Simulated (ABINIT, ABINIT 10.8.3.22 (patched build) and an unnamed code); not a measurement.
**Excitons of AlN (P6_3/mmc) on ever denser meshes**

Aim: follow the lowest exciton of AlN (P6_3/mmc) as the mesh is refined.

Calculated with ABINIT 10.8.3.22 (patched build) and the unnamed code; LDA and many-body steps on it, plane waves.

### 1. Starting point

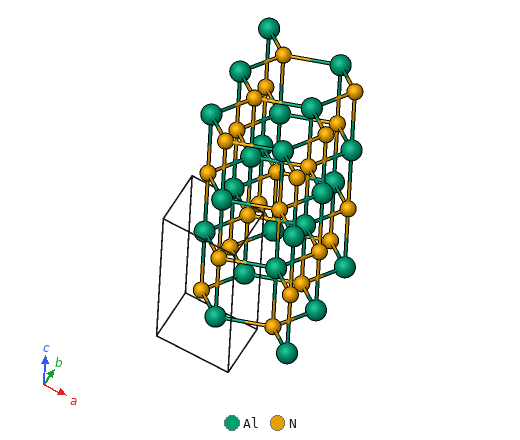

The starting structure, seen from a free direction (aluminium teal, nitrogen orange). 2×3×2 cells are drawn.

The cell and positions are those that the Materials Project relaxed with its own functionals (PBE, PBE+U or r2SCAN), kept fixed. This is not the form that AlN usually takes at ambient conditions.

### 2. Empty states on the mesh, 3×3×2 mesh, 31 bands

This step: ABINIT 10.8.3.22 (patched build); DFT, LDA, plane waves, norm-conserving pseudopotentials.

The sums over transitions need many empty states on a uniform mesh; this step solves for them.

run.abi

```
acell 3*1.0 Angstrom
rprim 
  3.312115741816 -0.000000000004 0.000000000000
  -1.656057870905 2.868376372688 0.000000000000
  0.000000000000 0.000000000000 4.187563000000
ntypat 2
znucl 13 7
natom 4
typat 1 1 2 2
xred 
  0.333333333333 0.666666666667 0.750000000000
  0.666666666667 0.333333333333 0.250000000000
  0.333333333333 0.666666666667 0.250000000000
  0.666666666667 0.333333333333 0.750000000000
pp_dirpath "pseudos"
pseudos "Al.upf, N.upf"
ecut 36
ngkpt 3 3 2
nshiftk 1
shiftk 0 0 0
kptopt 1
chksymbreak 0
iscf -2
irdden 1
istwfk *1
nband 31
nbdbuf 4
tolwfr 1e-09
nstep 60
prtvol 0
indata_prefix "in"
outdata_prefix "out"
tmpdata_prefix "tmp"
```

Started as:

```
abinit run.abi > log
```

Numbers of over 12 decimals in the logs are rounded to 6 here.

The program printed:

```text
.Version 10.8.3.22 of ABINIT. v10.8.2 released Aug 2026.

 Symmetries : space group P6_3/m m c (#194); Bravais hP (primitive hexag.)
[... echo of the input left out ...]
== DATASET  1 ==================================================================
-   mpi_nproc: 1, omp_nthreads: -1 (-1 if OMP is not activated)

--- !DatasetInfo
iteration_state: {dtset: 1, }
dimensions: {natom: 4, nkpt: 6, mband: 31, nsppol: 1, nspinor: 1, nspden: 1, mpw: 2794, }
cutoff_energies: {ecut:  36.0, pawecutdg:  -1.0, }
[...]
0.39603    0.43142    0.57190    0.57190    0.68118    0.68118    0.70279    0.71188
   0.71188    0.74011    0.86446    0.86446    0.90598    0.94189    1.09291    1.09464
   1.16813    1.16813    1.25532    1.25532    1.43800    1.43800    1.45198
 prteigrs : prtvol=0 or 1, do not print more k-points.

== END DATASET(S) ==============================================================
================================================================================

 -outvars: echo values of variables after computation  --------
            nband          31
             nkpt           6
          spgroup         194
 [... the other variables as echoed above ...]

 Calculation completed.
```

It took 9.9 s on 1 MPI rank of Arm Neoverse V1, shared host; peak memory 0.06 GiB.

Numbers from this step:

| Property | Result |
| --- | --- |
| gap | 3.298 eV |
| k of the valence top | 0, 0, 0 |
| k of the conduction bottom | 0, 0, 0 |
| least direct gap | 3.298 eV |
| k points computed | 6 |
| lowest point of the top converged band, above the valence top | 25.79 eV |

On this mesh the gap is 3.298 eV.

The density comes from a self-consistent run that is not shown.

### 3. Screening, 3×3×2 mesh, 27 bands, screening to 98 eV

The RPA dielectric matrix is built and inverted for each q.

This step: RPA screening on LDA, plane waves, norm-conserving pseudopotentials.

run.abi, as its differences from that of step 2:

```diff
@@ -22,10 +22,11 @@
 chksymbreak 0
-iscf -2
-irdden 1
 istwfk *1
-nband 31
-nbdbuf 4
-tolwfr 1e-09
-nstep 60
-prtvol 0
+occopt 1
+irdwfk 1
+optdriver 3
+nband 27
+ecuteps 3.6
+inclvkb 2
+awtr 1
+symchi 1
 indata_prefix "in"
```

Started as:

```
abinit run.abi > log
```

The program printed:

```text
.Version 10.8.3.22 of ABINIT. v10.8.2 released Aug 2026.

 Symmetries : space group P6_3/m m c (#194); Bravais hP (primitive hexag.)
[... echo of the input left out ...]
== DATASET  1 ==================================================================
-   mpi_nproc: 1, omp_nthreads: -1 (-1 if OMP is not activated)

--- !DatasetInfo
iteration_state: {dtset: 1, }
dimensions: {natom: 4, nkpt: 6, mband: 27, nsppol: 1, nspinor: 1, nspden: 1, mpw: 2794, }
cutoff_energies: {ecut:  36.0, pawecutdg:  -1.0, }
[...]
--------------------------------------------------------------------------------
[... chi0 elements left out ...]
 For q-point:  0.000010 0.000020 0.000030
  dielectric constant =   4.8977
  dielectric constant without local fields =   5.3221

  Average fulfillment of the sum rule on Im[epsilon] for q-point    1 :     34.50  [%]
[... wings left out ...]
  q-point number  2        q = ( 0.333333, 0.000000, 0.000000) [r.l.u.]
--------------------------------------------------------------------------------
[... chi0 elements left out ...]
  Average fulfillment of the sum rule on Im[epsilon] for q-point    2 :     52.94  [%]

 [... 4 further q-points ...]
```

It took 5.1 s on 1 MPI rank; peak memory 0.12 GiB.

This step gave:

- ε∞ with local fields, on this mesh, along the program's q direction: 4.898
- the same without local fields: 5.322
- plasma frequency: 23.55 eV
- plane waves in the screening matrix: 97

Local fields lower ε∞ by 8 %. On a Γ-centred mesh this coarse the value itself is usually too large, while a short band sum pulls it down.

### 4. Self-energy, 3×3×2 mesh, 27 bands, screening to 98 eV

The self-energy is evaluated for the states that the input lists, and the levels follow from it, in one-shot runs by the linearised quasiparticle equation.

This step: G0W0 on LDA, plane waves, norm-conserving pseudopotentials.

run.abi, as its differences from that of step 3:

```diff
@@ -25,8 +25,15 @@
 irdwfk 1
-optdriver 3
+optdriver 4
 nband 27
+gwcalctyp 0
+ecutsigx 36
+symsigma 1
+nkptgw 1
+kptgw 
+  0.0000000000 0.0000000000 0.0000000000
+bdgw 
+  6 10
 ecuteps 3.6
-inclvkb 2
-awtr 1
-symchi 1
+irdscr 1
+ppmodel 1
 indata_prefix "in"
```

Started as:

```
abinit run.abi > log
```

The program printed:

```text
.Version 10.8.3.22 of ABINIT. v10.8.2 released Aug 2026.

 Symmetries : space group P6_3/m m c (#194); Bravais hP (primitive hexag.)
[... echo of the input left out ...]
== DATASET  1 ==================================================================
-   mpi_nproc: 1, omp_nthreads: -1 (-1 if OMP is not activated)

--- !DatasetInfo
iteration_state: {dtset: 1, }
dimensions: {natom: 4, nkpt: 6, mband: 27, nsppol: 1, nspinor: 1, nspden: 1, mpw: 2794, }
cutoff_energies: {ecut:  36.0, pawecutdg:  -1.0, }
[...]
8   7.479 -17.371 -20.916   3.797   0.799  -0.251 -17.169   0.202   7.681
        9  10.777 -12.544  -7.617  -3.302   0.823  -0.215 -11.206   1.338  12.114
       10  11.740 -10.531  -5.315  -3.508   0.836  -0.196  -9.103   1.428  13.167

== END DATASET(S) ==============================================================
================================================================================

 -outvars: echo values of variables after computation  --------
           etotal      0.0000000000E+00
            nband          27
             nkpt           6
          spgroup         194
 [... the other variables as echoed above ...]

 Calculation completed.
```

Run time: 2.7 s. Hardware: 1 MPI rank; peak memory 0.13 GiB.

Numbers from this step:

```
G0W0 gap on the points computed              : 4.433 eV
starting gap on the mesh                     : 3.298 eV
k of the valence top                         : 0, 0, 0
k of the conduction bottom                   : 0, 0, 0
least direct G0W0 gap on the computed points : 4.433 eV
```

The gap on the mesh goes from 3.30 eV to 4.43 eV, a correction of +1.14 eV.

The gap opens by 1.135 eV; the next steps shift the empty bands rigidly by 1.135 eV.

### 5. Excitons

Light makes an electron and a hole together. The Bethe-Salpeter equation adds their screened attraction and their exchange, in a window of bands around the gap.

This step: Bethe-Salpeter equation on LDA with a scissors shift, plane waves, norm-conserving pseudopotentials.

run.abi, as its differences from that of step 4:

```diff
@@ -25,15 +25,17 @@
 irdwfk 1
-optdriver 4
-nband 27
-gwcalctyp 0
-ecutsigx 36
-symsigma 1
-nkptgw 1
-kptgw 
-  0.0000000000 0.0000000000 0.0000000000
-bdgw 
-  6 10
+optdriver 99
+bs_calctype 1
+mbpt_sciss 1.135 eV
+bs_loband 3
+nband 14
+bs_exchange_term 1
+bs_coulomb_term 11
+bs_coupling 0
+bs_algorithm 1
+bs_freq_mesh 0 10 0.1 eV
+zcut 0.15 eV
 ecuteps 3.6
+ecutwfn 18
+inclvkb 2
 irdscr 1
-ppmodel 1
 indata_prefix "in"
```

Started as:

```
abinit run.abi > log
```

The program printed:

```text
.Version 10.8.3.22 of ABINIT. v10.8.2 released Aug 2026.

 Symmetries : space group P6_3/m m c (#194); Bravais hP (primitive hexag.)
[... echo of the input left out ...]
== DATASET  1 ==================================================================
-   mpi_nproc: 1, omp_nthreads: -1 (-1 if OMP is not activated)

--- !DatasetInfo
iteration_state: {dtset: 1, }
dimensions: {natom: 4, nkpt: 6, mband: 14, nsppol: 1, nspinor: 1, nspden: 1, mpw: 996, }
cutoff_energies: {ecut:  18.0, pawecutdg:  -1.0, }
electrons: {nelect:   1.60000000E+01, charge:   0.00000000E+00, occopt:   1.00000000E+00, tsmear:   1.00000000E-02, }

 Exciton: Calculation of dielectric properties by solving the Bethe-Salpeter equation
 in frequency domain and reciprocal space on a transitions basis set.
 Based on a program developed by L. Reining, V. Olevano, F. Sottile,
 S. Albrecht, and G. Onida. Incorporated in ABINIT by M. Giantomassi.

.Using double precision arithmetic ; gwpc =  8

[... cell and pseudopotentials left out ...]
--------------------------------------------------------------------------------

 ==== K-mesh for the wavefunctions ====
 Number of points in the irreducible wedge :     6
[... list of points left out ...]
 Together with 24 symmetry operations and time-reversal symmetry
 yields    18 points in the full Brillouin Zone.

 ==== Q-mesh for the screening function ====
 Number of points in the irreducible wedge :     6
[... list of points left out ...]
 Together with 24 symmetry operations and time-reversal symmetry
 yields    18 points in the full Brillouin Zone.

 vcoul_init : cutoff-mode = AUXILIARY_FUNCTION
 q-points for optical limit:   1
     1)      0.000010    0.000020    0.000030
 setmesh: FFT mesh size selected  =    15x   15x   24
          total number of points  =         5400

 ==== Fundamental parameters for the solution of the Bethe-Salpeter equation: ====
 Algorithm: Direct diagonalization.
 Dimension of the v, W matrices,  npweps  = 97
 Cutoff for the wavefunctions,    npwwfn  = 969
 Number of k-points in the IBZ,   nkibz   = 6
 Highest empty band included,     nband   = 14
 === Spin UP ===
 Number of resonant transitions          648
 Lowest occupied state                   3
 Highest occupied state                  8
 Lowest unoccupied state                 9
 Highest unoccupied state                14
 Minimum frequency [eV]           Emin    =   0.00
 Maximum frequency [eV]           Emax    =  10.00
 Frequency step [eV]              dE      =   0.10
 Lorentzian broadening [eV]       eta     =   0.15
 RPA L0 with KS energies and KS wavefunctions
 Scissors operator energy [eV] =          1.14
 Local fields effects (v term) included
 Excitonic effects (W term) included
 Full W_GG' included
 W is read from an external SCR file
 Resonant-only calculation (Hermitian case)

 Calculating epsilon_Macro(q-->0,w), along the following directions:
 q = (  0.862691  0.000000  0.000000) [r.l.u.]
 q = (  0.000000  0.862691  0.000000) [r.l.u.]
 q = (  0.000000  0.000000  1.259448) [r.l.u.]
 q = (  0.996149 -0.498075  0.000000) [r.l.u.]
 q = ( -0.000000  0.862691  0.000000) [r.l.u.]
 q = (  0.000000  0.000000  1.259448) [r.l.u.]
 Number of electrons calculated from density =   15.9902; Expected =   16.0000
 average of density, n =  0.059560
 r_s =    1.5885
 omega_plasma =   23.5414 [eV]

. Writing resonant excitonic Hamiltonian on file out_BSR; file size=   0.00 [Gb].
 Direct diagonalization of the resonant excitonic Hamiltonian, Matrix size= 648
. Using LAPACK sequential version.
 Excitonic eigenvalues in eV up to n=   32
   3.60341   4.58575   5.17717   5.17777   5.77790   5.78017   5.79061   6.09110
   6.09137   6.10463   6.17704   6.17749   6.20460   6.21449   6.39151   6.40924
   6.45819   6.46012   6.83592   6.83791   6.99225   7.00771   7.02811   7.03622
   7.04954   7.06799   7.08670   7.10499   7.12790   7.14989   7.15665   7.16356

 First excitonic eigenvalue=    3.60 [eV]
 Last  excitonic eigenvalue=   19.75 [eV]

 GW  direct gap       4.43  0.00 [eV]
 EXC direct gap       3.60  0.00 [eV]
 EXC binding energy   0.83  0.00 [eV]

 Excitonic eigenvalues up to the GW energy gap [eV]
  1 (  3.60  0.00)

 Macroscopic dielectric function:
 omega [eV] <KS_RPA_nlf>  <GW_RPA_nlf>  <BSE>
   0.0000   4.9545   0.0000   4.4382   0.0000   5.1686   0.0000
   0.1000   4.9553   0.0026   4.4387   0.0015   5.1696   0.0028
   0.2000   4.9579   0.0052   4.4402   0.0029   5.1724   0.0056
   0.3000   4.9622   0.0078   4.4426   0.0044   5.1770   0.0084
   0.4000   4.9683   0.0105   4.4461   0.0059   5.1835   0.0113
   0.5000   4.9761   0.0132   4.4505   0.0074   5.1920   0.0142
   0.6000   4.9858   0.0160   4.4560   0.0090   5.2024   0.0172
   0.7000   4.9973   0.0189   4.4624   0.0105   5.2148   0.0202
   0.8000   5.0108   0.0219   4.4700   0.0121   5.2293   0.0234
   0.9000   5.0263   0.0250   4.4785   0.0137   5.2459   0.0267

 Writing KS-RPA macroscopic dielectric function without local fields to file: out_RPA_NLF_MDF
 Writing GW-RPA macroscopic dielectric function without local fields to file: out_GW_NLF_MDF
 Writing EXC Macroscopic dielectric function to file: out_EXC_MDF

== END DATASET(S) ==============================================================
================================================================================

 -outvars: echo values of variables after computation  --------
           etotal      0.0000000000E+00
            nband          14
             nkpt           6
          spgroup         194
 [... the other variables as echoed above ...]

 Calculation completed.
```

Wall time 16 s (1 MPI rank); peak memory 0.07 GiB.

This step gave:

```yaml
direct_gap_of_the_transition_levels: 4.433 eV
transitions_in_the_window: 648
first_strong_exciton_over_a_fiftieth_of_the_strongest_listed: 3.603 eV
lowest_state: 3.603 eV
binding_of_the_lowest_state_below_the_direct_gap: 0.8296 eV
coulomb_term_of_one_mesh_cell: 0.9333 eV
```

The binding is 0.89 times the screened Coulomb term of one mesh cell (0.93 eV), so it is not shown settled.

The lowest state lies at 3.603 eV, 0.830 eV under the direct gap.

Lines within 3 meV are set at the lowest of them, and the highest group, which the list may cut short, is left out; lines within 3 meV are set at the lowest of them, and the highest group, which the list may cut short, is left out. Lines of the exciton spectrum (strongest = 100):

| position (eV) | lines merged | oscillator strength, relative |
| --- | --- | --- |
| 3.603 | 1 | 49 |
| 4.586 | 1 | 0.0 |
| 5.177 | 2 | 100 |
| 5.778 | 2 | 0.0 |
| 5.791 | 1 | 0.0 |
| 6.091 | 2 | 1.2 |
| 6.105 | 1 | 0.0 |
| 6.177 | 2 | 0.0 |
| 6.205 | 1 | 0.0 |
| 6.215 | 1 | 0.0 |

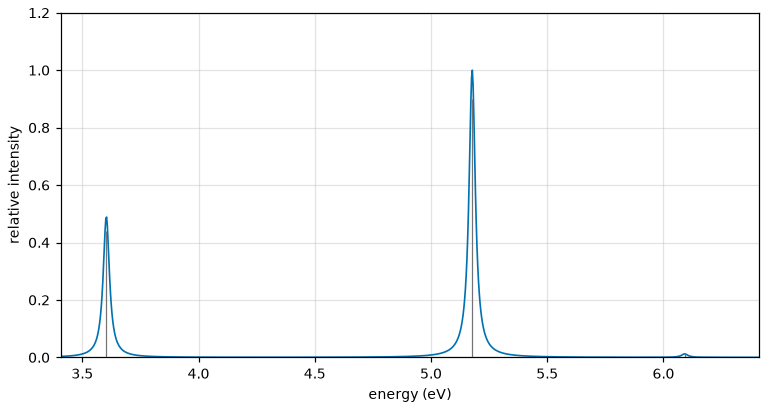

The exciton spectrum, broadened with Lorentzians of width 0.033 eV; bars mark the lines.

The ε₂ has structure finer than the step of the table below, so its rows give means over 0.5 eV, whole bins alone (the curve runs from 0 to 10 eV). Peaks (eV: height): BSE 3.60: 4.36, 5.20: 8.67, 7.10: 12.2, 7.70: 20.0, 8.00: 20.3; no electron-hole interaction 4.40: 3.36, 6.00: 5.26, 8.00: 8.75, 9.30: 24.2; Kohn-Sham, no shift 3.30: 3.51, 4.90: 5.54, 6.90: 8.46, 8.10: 24.1.

Mean over the three Cartesian directions of q; broadening 0.15 eV; transition window only. Limits: finite bands, cutoff and mesh; coarse k mesh; exciton not shown settled in the k mesh. ε₂ against photon energy; means over each step:

| photon energy (eV) | BSE | no electron-hole interaction | Kohn-Sham, no shift |
| --- | --- | --- | --- |
| 0.5 | 0.0143 | 0.00746 | 0.0133 |
| 1.0 | 0.0304 | 0.0154 | 0.0286 |
| 1.5 | 0.0510 | 0.0247 | 0.0495 |
| 2.0 | 0.0825 | 0.0365 | 0.0860 |
| 2.5 | 0.146 | 0.0533 | 0.188 |
| 3.0 | 0.394 | 0.0821 | 1.14 |
| 3.5 | 2.53 | 0.153 | 1.68 |
| 4.0 | 1.02 | 0.599 | 0.422 |
| 4.5 | 0.737 | 2.12 | 1.15 |
| 5.0 | 4.44 | 0.485 | 3.25 |
| 5.5 | 2.71 | 0.690 | 0.780 |
| 6.0 | 1.03 | 3.41 | 1.03 |
| 6.5 | 2.09 | 1.01 | 2.32 |
| 7.0 | 9.33 | 0.904 | 5.44 |
| 7.5 | 12.4 | 1.52 | 5.77 |
| 8.0 | 17.7 | 5.68 | 15.9 |
| 8.5 | 8.80 | 4.58 | 15.4 |
| 9.0 | 6.67 | 12.2 | 6.88 |
| 9.5 | 2.24 | 17.6 | 2.46 |

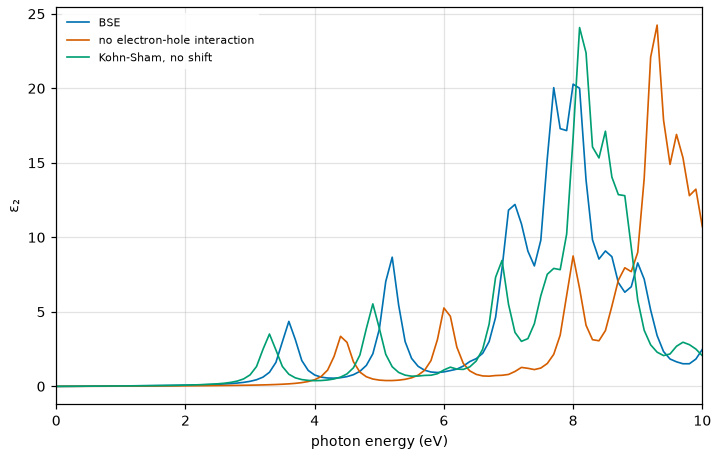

ε₂ against photon energy.

### 6. Triplet (no exchange term)

run.abi, as its differences from that of step 5:

```diff
@@ -28,5 +28,5 @@
 mbpt_sciss 1.135 eV
-bs_loband 3
-nband 14
-bs_exchange_term 1
+bs_loband 5
+nband 10
+bs_exchange_term 0
 bs_coulomb_term 11
@@ -34,3 +34,3 @@
 bs_algorithm 1
-bs_freq_mesh 0 10 0.1 eV
+bs_freq_mesh 0 8 0.05 eV
 zcut 0.15 eV
```

Started as:

```
abinit run.abi > log
```

The program printed:

```text
.Version 10.8.3.22 of ABINIT. v10.8.2 released Aug 2026.

 Symmetries : space group P6_3/m m c (#194); Bravais hP (primitive hexag.)
[... echo of the input left out ...]
== DATASET  1 ==================================================================
-   mpi_nproc: 1, omp_nthreads: -1 (-1 if OMP is not activated)

--- !DatasetInfo
iteration_state: {dtset: 1, }
dimensions: {natom: 4, nkpt: 6, mband: 10, nsppol: 1, nspinor: 1, nspden: 1, mpw: 996, }
cutoff_energies: {ecut:  18.0, pawecutdg:  -1.0, }
electrons: {nelect:   1.60000000E+01, charge:   0.00000000E+00, occopt:   1.00000000E+00, tsmear:   1.00000000E-02, }

 Exciton: Calculation of dielectric properties by solving the Bethe-Salpeter equation
 in frequency domain and reciprocal space on a transitions basis set.
 Based on a program developed by L. Reining, V. Olevano, F. Sottile,
 S. Albrecht, and G. Onida. Incorporated in ABINIT by M. Giantomassi.

.Using double precision arithmetic ; gwpc =  8

[... cell and pseudopotentials left out ...]
--------------------------------------------------------------------------------

 ==== K-mesh for the wavefunctions ====
 Number of points in the irreducible wedge :     6
[... list of points left out ...]
 Together with 24 symmetry operations and time-reversal symmetry
 yields    18 points in the full Brillouin Zone.

 ==== Q-mesh for the screening function ====
 Number of points in the irreducible wedge :     6
[... list of points left out ...]
 Together with 24 symmetry operations and time-reversal symmetry
 yields    18 points in the full Brillouin Zone.

 vcoul_init : cutoff-mode = AUXILIARY_FUNCTION
 q-points for optical limit:   1
     1)      0.000010    0.000020    0.000030
 setmesh: FFT mesh size selected  =    15x   15x   24
[...]
q = (  0.000000  0.000000  1.259448) [r.l.u.]
 Number of electrons calculated from density =   15.9902; Expected =   16.0000
 average of density, n =  0.059560
 r_s =    1.5885
 omega_plasma =   23.5414 [eV]

. Writing resonant excitonic Hamiltonian on file out_BSR; file size=   0.00 [Gb].
 Direct diagonalization of the resonant excitonic Hamiltonian, Matrix size= 144
. Using LAPACK sequential version.
 Excitonic eigenvalues in eV up to n=   32
   3.53004   4.50092   5.11092   5.11163   5.69711   5.70297   5.77687   6.08688
   6.08728   6.10631   6.16937   6.17138   6.20755   6.21631   6.31922   6.37657
   6.45532   6.45696   6.77752   6.95930   6.97612   6.97866   6.99327   6.99592
   7.00780   7.01680   7.03128   7.07935   7.08742   7.09249   7.10700   7.14770

 First excitonic eigenvalue=    3.53 [eV]
 Last  excitonic eigenvalue=   12.26 [eV]

 GW  direct gap       4.43  0.00 [eV]
 EXC direct gap       3.53  0.00 [eV]
 EXC binding energy   0.90  0.00 [eV]

 Excitonic eigenvalues up to the GW energy gap [eV]
  1 (  3.53  0.00)

 Macroscopic dielectric function:
 omega [eV] <KS_RPA_nlf>  <GW_RPA_nlf>  <BSE>
   0.0000   3.5743   0.0000   3.1907   0.0000   3.6906   0.0000
   0.0500   3.5745   0.0011   3.1908   0.0006   3.6908   0.0012
   0.1000   3.5751   0.0022   3.1911   0.0012   3.6914   0.0023
[...]
0.4000   3.5861   0.0089   3.1971   0.0048   3.7031   0.0095
   0.4500   3.5893   0.0101   3.1988   0.0054   3.7064   0.0107

 Writing KS-RPA macroscopic dielectric function without local fields to file: out_RPA_NLF_MDF
 Writing GW-RPA macroscopic dielectric function without local fields to file: out_GW_NLF_MDF
 Writing EXC Macroscopic dielectric function to file: out_EXC_MDF

== END DATASET(S) ==============================================================
================================================================================

 -outvars: echo values of variables after computation  --------
           etotal      0.0000000000E+00
            nband          10
             nkpt           6
          spgroup         194
 [... the other variables as echoed above ...]

 Calculation completed.
```

It took 3 s on 1 MPI rank; peak memory 0.07 GiB.

The lowest triplet lies at 3.530 eV; without spin-orbit coupling triplets are dark, so no spectrum is read.

(Continued in part 2 of 3.)

[Paths, hosts, dates, memory and timing lines, banners, echoed tables and standing remarks are left out of the program output.]

[Logs are printed without paths, hosts, clocks, repeated set-up lines and the standing remarks that a program may print on its own settings, such as how far it seeks lower states.]

[Runs of the session that timed out or met a known fault of the program may be left out.]

[Hosts, paths, dates, database ids (printed as entryN), source tags and the programs' standing remarks are cut or masked in the printed files.]

[G0W0 gaps are taken among the corrected bands and points alone; a level outside them can change the order at an edge.]

[Where the unnamed code stands beside ABINIT at settings called matched, ABINIT's density can come from a denser mesh and the files from another edition; pairs whose starting gaps differed by over 0.03 eV were left out, so agreement reads better than it is.]
